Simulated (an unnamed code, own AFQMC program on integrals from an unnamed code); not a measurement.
# VC2NH7Cl (singlet): AFQMC on the coupled-cluster ladder, def2-SVP

How near does AFQMC come to the top of the ladder for VC2NH7Cl (singlet)?

Method: def2-SVP, frozen cores; program: unnamed code, Gaussian basis, and an in-house AFQMC program on its integrals; all values are calculated.

To be run: CCSD(T) on RHF; PBE (unrestricted); r2SCAN (unrestricted); PBE0 (unrestricted); B3LYP (unrestricted); wB97M-V (unrestricted); B2PLYP (unrestricted); Phaseless AFQMC, CISD trial on RHF; UHF; CCSD(T) on UHF.

1 further run of the same task is left out (it didn't finish).

### Step 1. What is computed

The geometry is a PBE0/def2-SVP stationary point (not a proven minimum).

12 atoms, charge 0, spin multiplicity 1.

Atoms are counted from 1 here; the program's logs count them from 0.

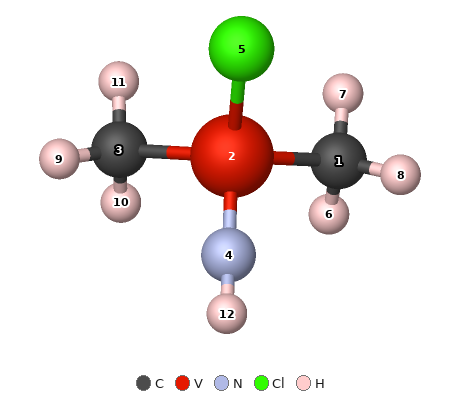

The structure; carbon dark grey, vanadium red, nitrogen light blue, chlorine green, hydrogen pink; atoms are numbered from 1 in the order of the file.

### Step 2. CCSD(T) on RHF

The input, in.yaml:

```yaml
crystal:
  periodic: [false, false, false]
  atoms:
    - {symbol: C, position_ang: [-1.603815, 0.587488, -0.160221]}
    - {symbol: V, position_ang: [0.258361, 0.001149, -0.577226]}
    - {symbol: C, position_ang: [1.330381, 0.030016, 1.106725]}
    - {symbol: N, position_ang: [0.095710, -1.548796, -0.882002]}
    - {symbol: Cl, position_ang: [1.168545, 1.134039, -2.190659]}
    - {symbol: H, position_ang: [-2.000210, 0.013784, 0.691616]}
    - {symbol: H, position_ang: [-1.541371, 1.662460, 0.085497]}
    - {symbol: H, position_ang: [-2.250449, 0.434650, -1.038011]}
    - {symbol: H, position_ang: [2.305433, -0.454722, 0.945783]}
    - {symbol: H, position_ang: [0.785515, -0.498732, 1.904242]}
    - {symbol: H, position_ang: [1.470148, 1.094227, 1.366836]}
    - {symbol: H, position_ang: [0.058752, -2.510763, -1.218581]}
basis:
  gaussian: {orbitals: def2-SVP}
magnetization: {spin_polarized: false}
correlation: {method: ccsd_t, electrons: outside_noble_gas, hamiltonian_folder: ham}
```

The run is started by

```
> dft run in.yaml --threads 1 --pin off --events-out ev --progress --plain --max-ram 24576MiB --backend cuda --devices 0, --max-vram 18GiB
```

Standard output, shortened:

```text
Functional definition: HF
  name "HF"
  cite "Fock, Z. Phys. 61, 126 (1930) doi:10.1007/BF01340294"
  parent pbe
[...]
1313 factors; integrals over basis functions are off by at most 1.2e-3 eV
[...]
mean field -41801.08832467 eV, -1536.1616621364 hartree, gradient 2.0e-6 eV, S^2 0.000000; 0 other end points of the search recorded, 0 dependent functions left out; unrestricted orbitals would lower it
17 core orbitals not correlated: weight in the atoms' cores, before any rotation towards them, 0.995 or more for the frozen orbitals, at most 0.002 for the correlated occupied ones
reference -41801.08832467 eV, -1536.1616621364 hartree; 16, 16 occupied and 93, 93 virtual orbitals, 1313 factors
second order -24.64987559 eV of doubles, -0.00000000 eV of singles
cycle   1  -21.50129301 eV  change     3.1e0 eV  update   3.8e-1
[...]
cycle  15  -24.06194143 eV  change   -6.3e-6 eV  update   2.1e-5
perturbative correction -1.61634885 eV, -0.0593997247 hartree
Total energy: -41826.76661495 eV, -1537.1053218986 hartree
```

Wall time 7 s (1 × NVIDIA H100 80GB HBM3 with 1 thread of AMD EPYC 7R13 (Zen 3), shared host); peak host memory 0.79 GiB.

From the report: correlation -25.6783 eV; T1 0.033; largest double amplitude 0.05.

This run also writes the integrals to the folder ham.

### Step 3. PBE (unrestricted)

in.yaml, as its differences from that of step 2:

```diff
@@ -17,3 +17,4 @@
   gaussian: {orbitals: def2-SVP}
-magnetization: {spin_polarized: false}
-correlation: {method: ccsd_t, electrons: outside_noble_gas, hamiltonian_folder: ham}
+magnetization: {spin_polarized: true, initial_magnetization: 0}
+hamiltonian: {xc: {name: PBE}}
+output: {orbitals: {seedname: orbitals}}
```

The run is started by

```
> dft run in.yaml --threads 1 --pin off --events-out ev --progress --plain --max-ram 8192MiB --backend cpu
```

Standard output:

```text
Functional definition: PBE
  name "PBE"
  cite "Perdew, Burke & Ernzerhof, Phys. Rev. Lett. 77, 3865 (1996) doi:10.1103/PhysRevLett.77.3865"
  parent pbe
  parameter kappa = 0.804
  parameter beta = 0.06672455060314922
  exchange = pbe_x(kappa = kappa, mu = beta*pi^2/3)
  correlation = pbe_c(beta = beta)
1471 factors; their error is unknown
mean field evaluation 1: about -41840.3643 eV, gradient 7.2e1 eV
mean field evaluation 2: about -41550.6971 eV, gradient 2.6e2 eV
mean field evaluation 4: about -41816.7016 eV, gradient 1.3e2 eV
mean field evaluation 8: about -41864.4417 eV, gradient 3.0e-1 eV
mean field -41864.44315351 eV, -1538.4899091526 hartree, gradient 2.1e-5 eV, S^2 0.000000; 0 other end points of the search recorded, 0 dependent functions left out
reference -41864.44322625 eV, -1538.4899118260 hartree; 33, 33 occupied and 93, 93 virtual orbitals, 1471 factors
Total energy: -41864.44322625 eV, -1538.4899118260 hartree
```

Run time: 9.5 s. Hardware: 1 thread of AMD EPYC 7R13 (Zen 3), shared host; peak memory 0.74 GiB.

From the report: ⟨S²⟩ of the determinant 0.000 (pure singlet: 0.00).

### Step 4. r2SCAN (unrestricted)

in.yaml, as its differences from that of step 3:

```diff
@@ -18,3 +18,2 @@
 magnetization: {spin_polarized: true, initial_magnetization: 0}
-hamiltonian: {xc: {name: PBE}}
-output: {orbitals: {seedname: orbitals}}
+hamiltonian: {xc: {name: r2SCAN}}
```

Launched as before.

Standard output:

```text
Functional definition: r2SCAN
  name "r2SCAN"
  cite "Furness, Kaplan, Ning, Perdew & Sun, J. Phys. Chem. Lett. 11, 8208 (2020) doi:10.1021/acs.jpclett.0c02405"
  cite "Furness, Kaplan, Ning, Perdew & Sun, J. Phys. Chem. Lett. 11, 9248 (2020) doi:10.1021/acs.jpclett.0c03077"
  parent r2scan
  parameter k0 = 0.174
  parameter k1 = 0.065
  parameter a1 = 4.9479
  exchange = r2scan_x(k0 = k0, k1 = k1, a1 = a1)
  correlation = r2scan_c
1471 factors; their error is unknown
mean field evaluation 1: about -41856.6468 eV, gradient 6.7e1 eV
mean field evaluation 2: about -41552.5545 eV, gradient 2.7e2 eV
mean field evaluation 4: about -41852.1573 eV, gradient 8.9e1 eV
mean field evaluation 8: about -41876.7118 eV, gradient 1.7e-1 eV
mean field -41876.71202430 eV, -1538.9407818381 hartree, gradient 1.8e-5 eV, S^2 0.000000; 0 other end points of the search recorded, 0 dependent functions left out
reference -41876.71205130 eV, -1538.9407828304 hartree; 33, 33 occupied and 93, 93 virtual orbitals, 1471 factors
Total energy: -41876.71205130 eV, -1538.9407828304 hartree
```

Wall time 19 s (1 thread of AMD EPYC 7R13 (Zen 3), shared host); peak memory 1.8 GiB.

From the report: ⟨S²⟩ of the determinant 0.000 (pure singlet: 0.00).

### Step 5. PBE0 (unrestricted)

in.yaml, as its differences from that of step 4:

```diff
@@ -18,2 +18,3 @@
 magnetization: {spin_polarized: true, initial_magnetization: 0}
-hamiltonian: {xc: {name: r2SCAN}}
+hamiltonian: {xc: {name: PBE0}}
+output: {orbitals: {seedname: orbitals}}
```

Launched as before.

Standard output:

```text
Functional definition: PBE0
  name "PBE0"
  cite "Adamo & Barone, J. Chem. Phys. 110, 6158 (1999) doi:10.1063/1.478522"
  cite "Perdew, Burke & Ernzerhof, Phys. Rev. Lett. 77, 3865 (1996) doi:10.1103/PhysRevLett.77.3865"
  parent pbe
  parameter a = 0.25
  parameter kappa = 0.804
  parameter beta = 0.06672455060314922
  exchange = (1 - a)*pbe_x(kappa = kappa, mu = beta*pi^2/3) + a*exact_x
  correlation = pbe_c(beta = beta)
1313 factors; integrals over basis functions are off by at most 1.2e-3 eV
mean field evaluation 1: about -41847.4841 eV, gradient 6.4e1 eV
mean field evaluation 2: about -41561.9769 eV, gradient 2.7e2 eV
mean field evaluation 4: about -41860.7013 eV, gradient 3.4e1 eV
mean field evaluation 8: about -41864.9754 eV, gradient 2.1e-1 eV
mean field evaluation 16: about -41865.1780 eV, gradient 5.1e-4 eV
mean field -41865.17801291 eV, -1538.5169147375 hartree, gradient 4.8e-5 eV, S^2 0.000000; 1 other end points of the search recorded, 0 dependent functions left out
reference -41865.17806649 eV, -1538.5169167067 hartree; 33, 33 occupied and 93, 93 virtual orbitals, 1313 factors
Total energy: -41865.17806649 eV, -1538.5169167067 hartree
```

Run time: 14 s. Hardware: 1 thread of AMD EPYC 7R13 (Zen 3), shared host; peak memory 1.9 GiB.

From the report: ⟨S²⟩ of the determinant 0.000 (pure singlet: 0.00).

### Step 6. B3LYP (unrestricted)

in.yaml, as its differences from that of step 5:

```diff
@@ -18,3 +18,2 @@
 magnetization: {spin_polarized: true, initial_magnetization: 0}
-hamiltonian: {xc: {name: PBE0}}
-output: {orbitals: {seedname: orbitals}}
+hamiltonian: {xc: {name: B3LYP}}
```

Launched as before.

Standard output, shortened:

```text
Functional definition: B3LYP
  name "B3LYP"
  cite "Stephens, Devlin, Chabalowski & Frisch, J. Phys. Chem. 98, 11623 (1994) doi:10.1021/j100096a001"
  cite "Becke, Phys. Rev. A 38, 3098 (1988) doi:10.1103/PhysRevA.38.3098"
  cite "Lee, Yang & Parr, Phys. Rev. B 37, 785 (1988) doi:10.1103/PhysRevB.37.785"
  cite "Vosko, Wilk & Nusair, Can. J. Phys. 58, 1200 (1980) doi:10.1139/p80-159"
[...]
1313 factors; integrals over basis functions are off by at most 1.2e-3 eV
[...]
mean field -41880.65573116 eV, -1539.0857103922 hartree, gradient 5.4e-5 eV, S^2 0.000000; 0 other end points of the search recorded, 0 dependent functions left out
reference -41880.65605629 eV, -1539.0857223404 hartree; 33, 33 occupied and 93, 93 virtual orbitals, 1313 factors
Total energy: -41880.65605629 eV, -1539.0857223404 hartree
```

Run time: 12 s. Hardware: 1 thread of AMD EPYC 7R13 (Zen 3), shared host; peak memory 1.9 GiB.

From the report: ⟨S²⟩ of the determinant 0.000 (pure singlet: 0.00).

### Step 7. wB97M-V (unrestricted)

in.yaml, as its differences from that of step 6:

```diff
@@ -18,2 +18,3 @@
 magnetization: {spin_polarized: true, initial_magnetization: 0}
-hamiltonian: {xc: {name: B3LYP}}
+hamiltonian: {xc: {name: wB97M-V}}
+output: {orbitals: {seedname: orbitals}}
```

The command is unchanged.

Standard output, shortened:

```text
Functional definition: wB97M-V
  name "wB97M-V"
  cite "Mardirossian & Head-Gordon, J. Chem. Phys. 144, 214110 (2016) doi:10.1063/1.4952647"
  cite "Becke, J. Chem. Phys. 107, 8554 (1997) doi:10.1063/1.475007"
  cite "Vydrov & Van Voorhis, J. Chem. Phys. 133, 244103 (2010) doi:10.1063/1.3521275"
  # Of w^i u^j: cxij and so on, Table III.
[...]
  gx(w, u) = 1 - cx + cx01*u + cx10*w
  gss(w, u) = css00 + css04*u^4 + css10*w + css20*w^2 + css43*w^4*u^3
  gos(w, u) = cos00 + cos10*w + (cos20 + cos21*u)*w^2 + (cos60 + cos61*u)*w^6
[...]
      + integral(e_c_pw_mod_opposite_spin*gos(b97_w_opposite, b97_u_opposite)) + vv10(b, c)
1313 factors; integrals over basis functions are off by at most 1.2e-3 eV
319 factors; integrals over basis functions are off by at most 1.7e-5 eV
[...]
mean field -41874.66936027 eV, -1538.8657153198 hartree, gradient 2.7e-5 eV, S^2 0.000000; 1 other end points of the search recorded, 0 dependent functions left out
reference -41874.66945017 eV, -1538.8657186234 hartree; 33, 33 occupied and 93, 93 virtual orbitals, 1313 factors
Total energy: -41874.66945017 eV, -1538.8657186234 hartree
```

Run time: 50 s. Hardware: 1 thread of AMD EPYC 7R13 (Zen 3), shared host; peak memory 1.9 GiB.

From the report: ⟨S²⟩ of the determinant 0.000 (pure singlet: 0.00).

### Step 8. B2PLYP (unrestricted)

in.yaml, as its differences from that of step 7:

```diff
@@ -18,3 +18,3 @@
 magnetization: {spin_polarized: true, initial_magnetization: 0}
-hamiltonian: {xc: {name: wB97M-V}}
-output: {orbitals: {seedname: orbitals}}
+hamiltonian: {xc: {name: B2PLYP}}
+correlation: {electrons: outside_noble_gas}
```

The command is unchanged.

Standard output, shortened:

```text
Functional definition: B2PLYP
  name "B2PLYP"
  cite "Grimme, J. Chem. Phys. 124, 034108 (2006) doi:10.1063/1.2148954"
  cite "Becke, Phys. Rev. A 38, 3098 (1988) doi:10.1103/PhysRevA.38.3098"
  cite "Lee, Yang & Parr, Phys. Rev. B 37, 785 (1988) doi:10.1103/PhysRevB.37.785"
[...]
1313 factors; integrals over basis functions are off by at most 1.2e-3 eV
[...]
mean field -41855.51223737 eV, -1538.1617040382 hartree, gradient 6.1e-6 eV, S^2 0.000000; 6 other end points of the search recorded, 0 dependent functions left out
17 core orbitals not correlated: weight in the atoms' cores, before any rotation towards them, 0.995 or more for the frozen orbitals, at most 0.002 for the correlated occupied ones
reference -41855.51243904 eV, -1538.1617114494 hartree; 16, 16 occupied and 93, 93 virtual orbitals, 1313 factors
second order -32.90972504 eV of doubles, -0.00000000 eV of singles
Total energy: -41864.39806480 eV, -1538.4882521732 hartree
```

It took 50 s on 1 thread of AMD EPYC 7R13 (Zen 3), shared host; peak memory 1.9 GiB.

From the report: ⟨S²⟩ of the determinant 0.000 (pure singlet: 0.00).

### Step 9. Phaseless AFQMC, CISD trial on RHF

It reads the integrals that the CCSD(T) run on this determinant wrote.

The run is started by

```
> afqmc ham --method phaseless --trial cisd --walkers 2000 --populations 20 --least-time 60 --time-step 0.005 --steps-per-block 50 --equilibration-blocks 40 --max-blocks 4000 --target-error 0.00034 --factor-cut 1e-05 --seed 7684 --release-times 0.2,0.4,0.6 --release-step 0.02 --release-every 5 --taylor-order 6
```

Standard output:

```text
orbitals 109  electrons 16 16  factors 978 of 1313
reference energy -1536.16166214 Eh
CCSD correlation -0.88426077 Eh in 17 cycles, weight of the determinant in the CISD state 0.6881
energy of the start -1537.045927 Eh
 block  time / (1/Eh)  mean weight  energy / Eh
     1     0.250  0.9998  -1537.002216
     2     0.500  1.0000  -1537.024495
     3     0.750  1.0001  -1537.046643
     4     1.000  1.0000  -1537.063806
     5     1.250  1.0007  -1537.080401
     6     1.500  0.9999  -1537.085945
     7     1.750  1.0003  -1537.085339
     8     2.000  1.0007  -1537.099634
     9     2.250  0.9993  -1537.099809
    10     2.500  1.0004  -1537.106018
    11     2.750  1.0007  -1537.098387
    16     4.000  1.0005  -1537.099539
    21     5.250  1.0008  -1537.116975
    26     6.500  0.9999  -1537.112617
    31     7.750  1.0005  -1537.108140
    36     9.000  0.9985  -1537.104658
    41    10.250  1.0005  -1537.109773
    46    11.500  1.0001  -1537.109607
    51    12.750  0.9992  -1537.109228
    56    14.000  1.0004  -1537.096129
    61    15.250  1.0003  -1537.103009
    66    16.500  1.0004  -1537.109099
    71    17.750  0.9994  -1537.108249
    76    19.000  0.9997  -1537.111110
    81    20.250  0.9999  -1537.102659
    86    21.500  1.0001  -1537.111630
    91    22.750  1.0006  -1537.116139
    96    24.000  1.0003  -1537.100212
   101    25.250  1.0002  -1537.115916
   106    26.500  1.0010  -1537.109279
   111    27.750  1.0003  -1537.103316
   116    29.000  1.0001  -1537.106023
   121    30.250  0.9985  -1537.106628
   126    31.500  0.9997  -1537.109124
   131    32.750  0.9999  -1537.095277
   136    34.000  1.0006  -1537.104800
   141    35.250  1.0000  -1537.108065
   146    36.500  1.0001  -1537.100128
   151    37.750  0.9997  -1537.107587
   156    39.000  1.0003  -1537.093566
   161    40.250  1.0003  -1537.101373
   166    41.500  0.9991  -1537.110244
   171    42.750  0.9997  -1537.107970
   176    44.000  0.9995  -1537.109322
   181    45.250  0.9996  -1537.106046
   186    46.500  0.9994  -1537.107581
   191    47.750  1.0000  -1537.096569
   196    49.000  1.0003  -1537.110064
   201    50.250  1.0002  -1537.102200
   206    51.500  1.0001  -1537.104675
   211    52.750  1.0007  -1537.102062
   216    54.000  0.9993  -1537.114221
   221    55.250  0.9996  -1537.098789
   226    56.500  0.9997  -1537.110244
error from the spread of 20 populations
released: time / (1/Eh)  energy / Eh  error  mean overlap
  0.20  -1537.106662  0.000576  0.9966
  0.40  -1537.106433  0.001418  0.9984
  0.60  -1537.106825  0.001248  1.0048
energy -1537.106362 +/- 0.000605 Eh
```

Energy -41826.7949 ± 0.0165 eV. Caveats: constraint bias not in the error; error above the target.

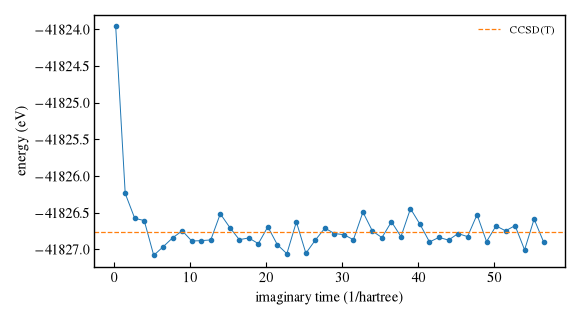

Block energies along the walk.

### Step 10. UHF

in.yaml, as its differences from that of step 8:

```diff
@@ -18,3 +18,3 @@
 magnetization: {spin_polarized: true, initial_magnetization: 0}
-hamiltonian: {xc: {name: B2PLYP}}
-correlation: {electrons: outside_noble_gas}
+hamiltonian: {xc: hf}
+output: {orbitals: {seedname: orbitals}}
```

The run is started by

```
> dft run in.yaml --threads 1 --pin off --events-out ev --progress --plain --max-ram 24576MiB --backend cuda --devices 0, --max-vram 18GiB
```

Standard output, shortened:

```text
Functional definition: HF
  name "HF"
  cite "Fock, Z. Phys. 61, 126 (1930) doi:10.1007/BF01340294"
  parent pbe
[...]
1313 factors; integrals over basis functions are off by at most 1.2e-3 eV
[...]
mean field -41801.87885183 eV, -1536.1907134734 hartree, gradient 3.8e-6 eV, S^2 1.071033; 11 other end points of the search recorded, 0 dependent functions left out
reference -41801.87885183 eV, -1536.1907134734 hartree; 33, 33 occupied and 93, 93 virtual orbitals, 1313 factors
Total energy: -41801.87885183 eV, -1536.1907134734 hartree
```

Run time: 11 s. Hardware: 1 × NVIDIA H100 80GB HBM3 with 1 thread of AMD EPYC 7R13 (Zen 3), shared host; peak host memory 1.9 GiB.

From the report: ⟨S²⟩ of the determinant 1.071 (pure singlet: 0.00). The determinant is far from a pure spin state, so its energy mixes those of several spin states (harmless only where they are near-degenerate, as at dissociation).

### Step 11. CCSD(T) on UHF

in.yaml, as its differences from that of step 10:

```diff
@@ -18,3 +18,2 @@
 magnetization: {spin_polarized: true, initial_magnetization: 0}
-hamiltonian: {xc: hf}
-output: {orbitals: {seedname: orbitals}}
+correlation: {method: ccsd_t, electrons: outside_noble_gas, hamiltonian_folder: ham}
```

Launched as before.

Standard output, shortened:

```text
Functional definition: HF
  name "HF"
  cite "Fock, Z. Phys. 61, 126 (1930) doi:10.1007/BF01340294"
  parent pbe
[...]
1313 factors; integrals over basis functions are off by at most 1.2e-3 eV
[...]
mean field -41801.87885183 eV, -1536.1907134734 hartree, gradient 3.6e-6 eV, S^2 1.071035; 26 other end points of the search recorded, 0 dependent functions left out
determinant -41801.87885183 eV, -1536.1907134734 hartree, with singles and doubles -41825.05587802 eV, -1537.0424534760 hartree
determinant -41801.87846909 eV, -1536.1906994081 hartree, with singles and doubles -41825.05603398 eV, -1537.0424592075 hartree
determinant -41801.87053426 eV, -1536.1904078084 hartree, with singles and doubles -41825.07331203 eV, -1537.0430941642 hartree
determinant -41801.86536985 eV, -1536.1902180200 hartree, with singles and doubles -41825.05828889 eV, -1537.0425420739 hartree
[...]
determinant -41801.86536985 eV, -1536.1902180200 hartree, with singles and doubles -41825.19037651 eV, -1537.0473962044 hartree
determinant -41801.77136346 eV, -1536.1867633490 hartree, with singles and doubles -41825.17753309 eV, -1537.0469242175 hartree
determinant -41801.08832467 eV, -1536.1616621364 hartree, with singles and doubles -41825.15028485 eV, -1537.0459228632 hartree
17 core orbitals not correlated: weight in the atoms' cores, before any rotation towards them, 0.994 or more for the frozen orbitals, at most 0.005 for the correlated occupied ones
reference -41801.87846909 eV, -1536.1906994081 hartree; 16, 16 occupied and 93, 93 virtual orbitals, 1313 factors
second order -20.46051131 eV of doubles, -0.00000000 eV of singles
cycle   1  -23.31204405 eV  change   -2.3e-6 eV  update   3.6e-6
perturbative correction -1.29668151 eV, -0.0476521667 hartree
WARN: the results are in doubt because among natural orbitals full CI differs from the method by -0.212 eV
Total energy: -41826.48719465 eV, -1537.0950533922 hartree
In doubt: among natural orbitals full CI differs from the method by -0.212 eV
```

It took 31 s on 1 × NVIDIA H100 80GB HBM3 with 1 thread of AMD EPYC 7R13 (Zen 3), shared host; peak host memory 1.9 GiB.

From the report: ⟨S²⟩ of the determinant 1.071 (pure singlet: 0.00); correlation -24.6087 eV; T1 0.086; largest double amplitude 0.03. The determinant is far from a pure spin state, so its energy mixes those of several spin states (harmless only where they are near-degenerate, as at dissociation). The program marks this result as in doubt; its last lines say why.

This run also writes the integrals to the folder ham.

### Step 12. AFQMC on the ladder

On the RHF determinant, counted from CCSD(T) (a yardstick, not exact):

| level | energy (eV) | from CCSD(T) (meV) | statistical error (meV) |
| --- | --- | --- | --- |
| HF | -41801.0883 | +25678.3 |  |
| MP2 | -41825.7382 | +1028.4 |  |
| CCSD | -41825.1503 | +1616.3 |  |
| CCSD(T) | -41826.7666 | 0.0 |  |
| Phaseless AFQMC, CISD trial, step 0.005, 2000 walkers | -41826.7949 | -28.3 | 16.5 |

The functionals' totals stand on their own zeros and serve differences with other points: PBE -41864.443 eV; r2SCAN -41876.712 eV; PBE0 -41865.178 eV; B3LYP -41880.656 eV; wB97M-V -41874.669 eV; B2PLYP -41864.398 eV.

### Step 13. Outcome

| quantity | value |
| --- | --- |
| Phaseless AFQMC, CISD trial on RHF from CCSD(T) | -28.3 ± 16.5 meV |

What this shows: On RHF the phaseless walk with the CISD trial lies -28.3 meV from CCSD(T), within three error bars. Error bars are statistical and leave out the constraint, the time step and what remains of the start.
